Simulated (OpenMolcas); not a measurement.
# Multiconfigurational calculation, with input and output: Cr³⁺

- system: Cr³⁺, among 5 point charges of −1.5 e at 1.84 Å, trigonal bipyramid (D3h), axial distortion 1.26, whose field is part of the energies.
- method: state-averaged CASSCF, active space 3 electrons in the shell 3d, basis ANO-RCC-VDZP, DKH2 scalar Hamiltonian, spin-orbit coupling by RASSI with atomic mean-field integrals (OpenMolcas)

**Summary**

- outcome: converged
- energy of the lowest spin-free term: −1053.71028 hartree
- energy of the lowest spin-orbit level: −1053.71181 hartree
- largest spread among components of a term: 0.0 cm⁻¹
- hardware: 1 thread of Intel Xeon (Granite Rapids), 64 GiB of memory available, shared host
- wall time: 7.7 s

**Notes**

Without dynamic correlation the splittings between terms come out too large, often by 20 to 50 %. To bear in mind: point charges lack covalency, field too small at true ligand charges.

**Input**
```
&GATEWAY
Coord
1

Cr 0.0 0.0 0.0
Basis=ANO-RCC-VDZP
Group=NoSym
NoMove
AngMom=0.0 0.0 0.0
AMFI
XField
5 Angstrom 0
1.840000 0.000000 0.000000 -1.500000
-0.920000 1.593487 0.000000 -1.500000
-0.920000 -1.593487 0.000000 -1.500000
0.000000 0.000000 2.318400 -1.500000
0.000000 0.000000 -2.318400 -1.500000
&SEWARD
&RASSCF
FileOrb=start.orb
Symmetry=1
Spin=4
nActEl=3 0 0
Inactive=9
Ras2=5
CIRoot=10 10 1
SDav=10
CIMx=300
Iter=120 100
PrWF=0.3
OrbListing=Nothing
MaxOrb=0
>>> COPY $Project.JobIph JOB001
&RASSCF
FileOrb=start.orb
Symmetry=1
Spin=2
nActEl=3 0 0
Inactive=9
Ras2=5
CIRoot=40 40 1
SDav=40
CIMx=300
Iter=120 100
PrWF=0.3
OrbListing=Nothing
MaxOrb=0
>>> COPY $Project.JobIph JOB002
&RASSI
NrOfJobIphs=2 10 40
1 2 3 4 5 6 7 8 9 10
1 2 3 4 5 6 7 8 9 10 11 12 13 14 15 16 17 18 19 20 21 22 23 24 25 26 27
28 29 30 31 32 33 34 35 36 37 38 39 40
IphNames
JOB001
JOB002
EJob
SpinOrbit
DIPRint=1.0
SOCoupling=1000.0
Subsets=2
Property=9
'ANGMOM' 1 'ANGMOM' 2 'ANGMOM' 3 'MLTPL  1' 1 'MLTPL  1' 2 'MLTPL  1' 3
'AMFI' 1 'AMFI' 2 'AMFI' 3
SOProperty=3
'ANGMOM' 1 'ANGMOM' 2 'ANGMOM' 3
```

The file start.orb holds starting orbitals from an earlier step. A driver script formed the levels outside the program, from RASSI's spin-orbit matrix and the active-space energies, averaged over the components of each term or state.

Command:
```bash
OMP_NUM_THREADS=1 MOLCAS_MEM=1689 MOLCAS_PROJECT=a pymolcas a.inp > a.log  # once for each step of the input, in one work folder
```

**The program's output (extracts)**
```
--- SEWARD ---
Basis set label: CR.ANO-RCC...5S4P2D1F.

      Electronic valence basis set:
      ------------------
      Associated Effective Charge  24.000000 au
      Associated Actual Charge     24.000000 au
      Nuclear Model: Point charge

      Shell  nPrim  nBasis  Cartesian Spherical Contaminant
         s      21       5        X
         p      15       4        X
         d      10       2                 X
         f       6       1                 X
                  Relativistic Douglas-Kroll-Hess integrals:
                    - DKH order of Hamiltonian: 2
                    - DKH order of Properties : 0
                  Atomic mean-field integrals
--- RASSCF ---
Wave function specifications:
      -----------------------------

      Number of closed shell electrons          18
      Number of electrons in active shells       3
      Max number of holes in RAS1 space          0
      Max nr of electrons in RAS3 space          0
      Number of inactive orbitals                9
      Number of active orbitals                  5
      Number of secondary orbitals              20
      Spin quantum number                      1.5
      State symmetry                             1
Orbital specifications:
      -----------------------

      Symmetry species                           1
                                                 a
      Frozen orbitals                            0
      Inactive orbitals                          9
      Active orbitals                            5
      RAS1 orbitals                              0
      RAS2 orbitals                              5
      RAS3 orbitals                              0
      Secondary orbitals                        20
      Deleted orbitals                           0
      Number of basis functions                 34
      Number of CSFs                            10
      Number of root(s) required                10
      Iter CI   SX   CI       RASSCF       Energy    max ROT     max BLB   max BLB  Level Ln srch  Step   QN
          iter iter root      energy       change     param      element    value   shift minimum  type update
 Nr of preliminary CI iterations:   1
      Total energies have been shifted. Add                -1000.00 au
        1   1    7    0   -53.43134248    0.00E+00  -2.21E-01*   7  20 1 -3.85E-01*  0.06   0.00    SX    NO
        2   1    8    0   -53.65474402   -2.23E-01*  5.04E-02    9  22 1  2.16E-01*  0.35   0.00    SX    NO
        3   1    7    0   -53.67547025   -2.07E-02* -2.36E-02    7  20 1 -4.56E-02*  0.24   0.00    SX    NO
        4   1    7    0   -53.67751187   -2.04E-03*  7.91E-03    9  22 1  2.35E-02*  0.28   0.00    SX    NO
        5   1    6    0   -53.67782810   -3.16E-04*  2.38E-03    7  20 1 -7.88E-03*  0.27   0.73    QN   YES
        6   1    5    0   -53.67788106   -5.30E-05* -7.03E-05    7  14 1  1.74E-04*  0.27   1.01    QN   YES
        7   1    5    0   -53.67788112   -5.88E-08*  2.47E-05    7  14 1  6.44E-05   0.27   1.33    QN   YES
        8   1    4    0   -53.67788113   -5.14E-09  -2.70E-06    7  14 1  7.96E-06   0.27   1.04    QN   YES
      Convergence after  8 iterations
        9   1    4    0   -53.67788113   -7.55E-11  -2.70E-06    8  10 1 -1.75E-06   0.27   1.04    QN   YES
      Natural orbitals and occupation numbers for root  1
      sym 1:   1.000000   1.000000   0.000000   1.000000   0.000000
      Natural orbitals and occupation numbers for root  2
      sym 1:   1.000000   1.000000   0.000000   1.000000   0.000000
      Natural orbitals and occupation numbers for root  3
      sym 1:   0.499999   0.499999   1.000000   0.500001   0.500001
::    RASSCF root number  1 Total energy:  -1053.71027890
::    RASSCF root number  2 Total energy:  -1053.71027890
::    RASSCF root number  3 Total energy:  -1053.70092317
::    RASSCF root number  4 Total energy:  -1053.70091874
::    RASSCF root number  5 Total energy:  -1053.69863328
::    RASSCF root number  6 Total energy:  -1053.69863328
::    RASSCF root number  7 Total energy:  -1053.69396428
::    RASSCF root number  8 Total energy:  -1053.62883943
::    RASSCF root number  9 Total energy:  -1053.61817064
::    RASSCF root number 10 Total energy:  -1053.61817064
--- RASSCF ---
Wave function specifications:
      -----------------------------

      Number of closed shell electrons          18
      Number of electrons in active shells       3
      Max number of holes in RAS1 space          0
      Max nr of electrons in RAS3 space          0
      Number of inactive orbitals                9
      Number of active orbitals                  5
      Number of secondary orbitals              20
      Spin quantum number                      0.5
      State symmetry                             1
Orbital specifications:
      -----------------------

      Symmetry species                           1
                                                 a
      Frozen orbitals                            0
      Inactive orbitals                          9
      Active orbitals                            5
      RAS1 orbitals                              0
      RAS2 orbitals                              5
      RAS3 orbitals                              0
      Secondary orbitals                        20
      Deleted orbitals                           0
      Number of basis functions                 34
      Number of CSFs                            40
      Number of root(s) required                40
      Iter CI   SX   CI       RASSCF       Energy    max ROT     max BLB   max BLB  Level Ln srch  Step   QN
          iter iter root      energy       change     param      element    value   shift minimum  type update
 Nr of preliminary CI iterations:   1
      Total energies have been shifted. Add                -1000.00 au
        1   1    6    0   -53.56284359    0.00E+00  -1.60E-02   12  25 1 -1.39E-02*  0.27   0.00    SX    NO
        2   1    7    0   -53.56389114   -1.05E-03* -2.13E-03    9  20 1 -1.48E-02*  0.25   0.00    SX    NO
        3   1    6    0   -53.56398426   -9.31E-05* -1.74E-03    7  22 1  2.84E-03*  0.26   0.00    SX    NO
        4   1    6    0   -53.56399596   -1.17E-05* -5.07E-04    9  20 1 -1.79E-03*  0.25   0.00    SX    NO
        5   1    6    0   -53.56399766   -1.70E-06* -1.74E-04    7  22 1  5.78E-04*  0.25   0.72    QN   YES
        6   1    4    0   -53.56399798   -3.15E-07*  7.76E-06    6  16 1 -2.09E-05   0.25   1.01    QN   YES
        7   1    3    0   -53.56399798   -8.68E-10   1.57E-06    6  16 1 -5.60E-06   0.25   1.27    QN   YES
      Convergence after  7 iterations
        8   1    3    0   -53.56399798   -4.82E-11   1.57E-06    8  10 1  2.85E-07   0.25   1.27    QN   YES
      Natural orbitals and occupation numbers for root  1
      sym 1:   0.876406   0.419653   0.876406   0.407883   0.419653
      Natural orbitals and occupation numbers for root  2
      sym 1:   0.384509   1.156770   0.790475   0.221157   0.447089
      Natural orbitals and occupation numbers for root  3
      sym 1:   1.156770   0.386099   0.220726   0.790475   0.445930
::    RASSCF root number  1 Total energy:  -1053.62797864
::    RASSCF root number  2 Total energy:  -1053.62735463
::    RASSCF root number  3 Total energy:  -1053.62735463
::    RASSCF root number  4 Total energy:  -1053.62499816
::    RASSCF root number  5 Total energy:  -1053.62499816
::    RASSCF root number  6 Total energy:  -1053.62371953
::    RASSCF root number  7 Total energy:  -1053.62371952
::    RASSCF root number  8 Total energy:  -1053.61855250
::    RASSCF root number  9 Total energy:  -1053.61837642
::    RASSCF root number 10 Total energy:  -1053.60704834
::    RASSCF root number 11 Total energy:  -1053.60582178
::    RASSCF root number 12 Total energy:  -1053.60582178
::    RASSCF root number 13 Total energy:  -1053.60286543
::    RASSCF root number 14 Total energy:  -1053.60286543
::    RASSCF root number 15 Total energy:  -1053.59469732
::    RASSCF root number 16 Total energy:  -1053.59469732
::    RASSCF root number 17 Total energy:  -1053.59400925
::    RASSCF root number 18 Total energy:  -1053.59391731
::    RASSCF root number 19 Total energy:  -1053.59290653
::    RASSCF root number 20 Total energy:  -1053.58856275
::    RASSCF root number 21 Total energy:  -1053.58856275
::    RASSCF root number 22 Total energy:  -1053.58487776
::    RASSCF root number 23 Total energy:  -1053.58487776
::    RASSCF root number 24 Total energy:  -1053.58452879
::    RASSCF root number 25 Total energy:  -1053.58452879
::    RASSCF root number 26 Total energy:  -1053.58334435
::    RASSCF root number 27 Total energy:  -1053.58334435
::    RASSCF root number 28 Total energy:  -1053.57970790
::    RASSCF root number 29 Total energy:  -1053.52057129
::    RASSCF root number 30 Total energy:  -1053.52057129
--- RASSI ---
SPIN-FREE ENERGIES:
  (Shifted by EMIN (a.u.) =      -1053.7102789041)

 SF State       Relative EMIN(au)   Rel lowest level(eV)    D:o, cm**(-1)      L_eff

     1             0.0000000000        0.0000000000              0.0000         3.0
     2             0.0000000041        0.0000001122              0.0009         3.0
     3             0.0093557315        0.2545824228           2053.3457         3.0
     4             0.0093601597        0.2547029212           2054.3176         3.0
     5             0.0116456244        0.3168935830           2555.9191         3.0
     6             0.0116456255        0.3168936141           2555.9194         3.0
     7             0.0163146226        0.4439434982           3580.6458         2.9
     8             0.0814394698        2.2160808675          17873.8976         1.1
    11             0.0823002690        2.2395044083          18062.8212         3.9
    12             0.0829242701        2.2564843442          18199.7736         4.0
    13             0.0829242701        2.2564843442          18199.7736         4.0
    14             0.0852807469        2.3206073432          18716.9605         4.1
    15             0.0852807469        2.3206073432          18716.9605         4.1
    16             0.0865593784        2.3554006785          18997.5877         4.0
    17             0.0865593809        2.3554007476          18997.5882         4.0
    18             0.0917264081        2.4960027203          20131.6196         4.0
    19             0.0919024810        2.5007939087          20170.2631         4.0
     9             0.0921082625        2.5063935072          20215.4270         1.0
    10             0.0921082646        2.5063935658          20215.4274         1.0
    20             0.1032305624        2.8090467047          22656.4896         4.6
    21             0.1044571213        2.8424230747          22925.6882         4.1
    22             0.1044571213        2.8424230747          22925.6882         4.1
    23             0.1074134744        2.9228695402          23574.5327         4.4
    24             0.1074134763        2.9228695913          23574.5331         4.4
    25             0.1155815871        3.1451352105          25367.2262         2.7
    26             0.1155815871        3.1451352105          25367.2262         2.7
    27             0.1162696531        3.1638584389          25518.2393         5.0
    28             0.1163615938        3.1663602742          25538.4179         5.0
    29             0.1173723780        3.1938651118          25760.2594         2.0
    30             0.1217161581        3.3120653912          26713.6089         5.0
    31             0.1217161581        3.3120653912          26713.6089         5.0
    32             0.1254011404        3.4123388683          27522.3691         4.8
    33             0.1254011404        3.4123388683          27522.3691         4.8
    34             0.1257501145        3.4218349368          27598.9600         3.2
    35             0.1257501170        3.4218350047          27598.9606         3.2
    36             0.1269345553        3.4540652127          27858.9147         2.1
    37             0.1269345561        3.4540652335          27858.9149         2.1
    38             0.1305710073        3.5530181117          28657.0237         2.1
    39             0.1897076176        5.1622072554          41636.0094         3.0
    40             0.1897076176        5.1622072554          41636.0094         3.0
Eigenvalues of complex Hamiltonian:
   -----------------------------------
  (Shifted by EMIN (a.u.) =      -1053.7102789041)

 SO State       Relative EMIN(au)   Rel lowest level(eV)    D:o, cm**(-1)     J-value

     1            -0.0015287349        0.0000000000              0.0000         2.5
     2            -0.0015287349        0.0000000000              0.0000         2.5
     3            -0.0007812498        0.0203401077            164.0540         2.5
     4            -0.0007812498        0.0203401077            164.0540         2.5
     5             0.0001441908        0.0455226288            367.1648         2.6
     6             0.0001441908        0.0455226288            367.1648         2.6
     7             0.0012246367        0.0749230579            604.2952         2.5
     8             0.0012246367        0.0749230579            604.2952         2.5
     9             0.0073852264        0.2425612434           1956.3884         1.9
    10             0.0073852264        0.2425612434           1956.3884         1.9
    11             0.0087918001        0.2808360650           2265.0956         2.3
    12             0.0087918001        0.2808360650           2265.0956         2.3
    13             0.0101073576        0.3166342084           2553.8271         2.3
    14             0.0101073576        0.3166342084           2553.8271         2.3
    15             0.0104114867        0.3249099816           2620.5757         2.4
    16             0.0104114867        0.3249099816           2620.5757         2.4
    17             0.0112762372        0.3484410415           2810.3665         3.3
    18             0.0112762372        0.3484410415           2810.3665         3.3
    19             0.0113353217        0.3500488140           2823.3341         1.7
    20             0.0113353217        0.3500488140           2823.3341         1.7
    21             0.0116168229        0.3577088502           2885.1164         3.1
    22             0.0116168229        0.3577088502           2885.1164         3.1
    23             0.0124245713        0.3796888048           3062.3967         3.2
    24             0.0124245713        0.3796888048           3062.3967         3.2
    25             0.0166473156        0.4945955318           3989.1820         3.6
    26             0.0166473156        0.4945955318           3989.1820         3.6
    27             0.0169834752        0.5037428990           4062.9605         4.1
    28             0.0169834752        0.5037428990           4062.9605         4.1
    29             0.0811799513        2.2506180080          18152.4584         1.6
    30             0.0811799513        2.2506180080          18152.4584         1.6
    31             0.0812404769        2.2522649933          18165.7423         2.2
    32             0.0812404769        2.2522649933          18165.7423         2.2
    33             0.0815291709        2.2601207559          18229.1033         3.3
    34             0.0815291709        2.2601207559          18229.1033         3.3
    35             0.0824913584        2.2863032132          18440.2790         3.7
    36             0.0824913584        2.2863032132          18440.2790         3.7
    37             0.0839503361        2.3260040173          18760.4876         4.3
    38             0.0839503361        2.3260040173          18760.4876         4.3
    39             0.0840903310        2.3298134718          18791.2129         2.0
    40             0.0840903310        2.3298134718          18791.2129         2.0
    41             0.0863535934        2.3913999793          19287.9416         3.1
Weights of the five most important spin-orbit-free states for each spin-orbit state.

 SO State  Total energy (au)           Spin-free states, spin, and weights
 -------------------------------------------------------------------------------------------------------
    1        -0.001529       1 1.5  0.4950    2 1.5  0.4950    5 1.5  0.0048    6 1.5  0.0048   36 0.5  0.0001
    2        -0.001529       1 1.5  0.4950    2 1.5  0.4950    5 1.5  0.0048    6 1.5  0.0048   36 0.5  0.0001
    3        -0.000781       1 1.5  0.4861    2 1.5  0.4861    3 1.5  0.0073    4 1.5  0.0072    5 1.5  0.0064
    4        -0.000781       1 1.5  0.4861    2 1.5  0.4861    3 1.5  0.0073    4 1.5  0.0072    5 1.5  0.0064
    5         0.000144       2 1.5  0.4865    1 1.5  0.4865    3 1.5  0.0084    4 1.5  0.0084    5 1.5  0.0050
    6         0.000144       2 1.5  0.4865    1 1.5  0.4865    3 1.5  0.0084    4 1.5  0.0084    5 1.5  0.0050
    7         0.001225       2 1.5  0.4940    1 1.5  0.4940    3 1.5  0.0058    4 1.5  0.0058   18 0.5  0.0002
    8         0.001225       2 1.5  0.4940    1 1.5  0.4940    3 1.5  0.0058    4 1.5  0.0058   18 0.5  0.0002
    9         0.007385       3 1.5  0.4928    4 1.5  0.4917    1 1.5  0.0068    2 1.5  0.0068    5 1.5  0.0007
   10         0.007385       3 1.5  0.4928    4 1.5  0.4917    1 1.5  0.0068    2 1.5  0.0068    5 1.5  0.0007
   11         0.008792       3 1.5  0.4927    4 1.5  0.4895    1 1.5  0.0079    2 1.5  0.0079    5 1.5  0.0009
   12         0.008792       3 1.5  0.4927    4 1.5  0.4895    1 1.5  0.0079    2 1.5  0.0079    5 1.5  0.0009
```

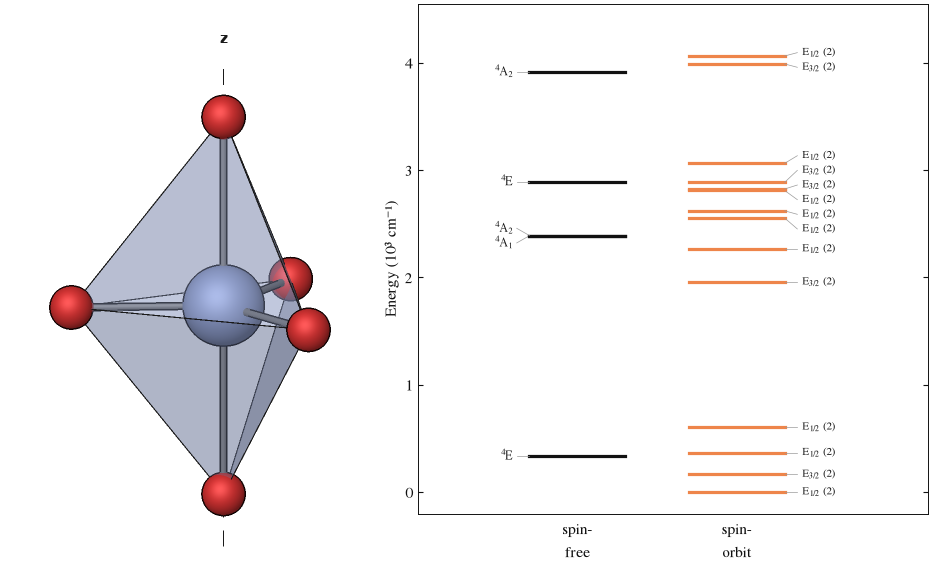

**Figure 1.** Cr³⁺ (3d³) among 5 point charges of −1.5 e at 1.84 Å, arranged as: trigonal bipyramid (D3h), axial distortion 1.26, with its levels. Labels give the representation in O, Td, D4 or D3 as the site allows (double group for half-integer spin) where it could be assigned and, in brackets, the degeneracy; spin-free states, where drawn, share the zero of the spin-orbit levels. The ground level is E₁/₂, a Kramers doublet, 100 % from states of spin multiplicity 4. Its principal g values are 0.01, 0.01 and 2.00, easy-axis. The next level lies at 164 cm⁻¹ (E₃/₂). The lowest spin-free state is ⁴E, from the free-ion F term; of the same spin there follow at 2,050 cm⁻¹ (⁴A₁), 2,050 cm⁻¹ (⁴A₂) and 2,560 cm⁻¹ (⁴E) above it.
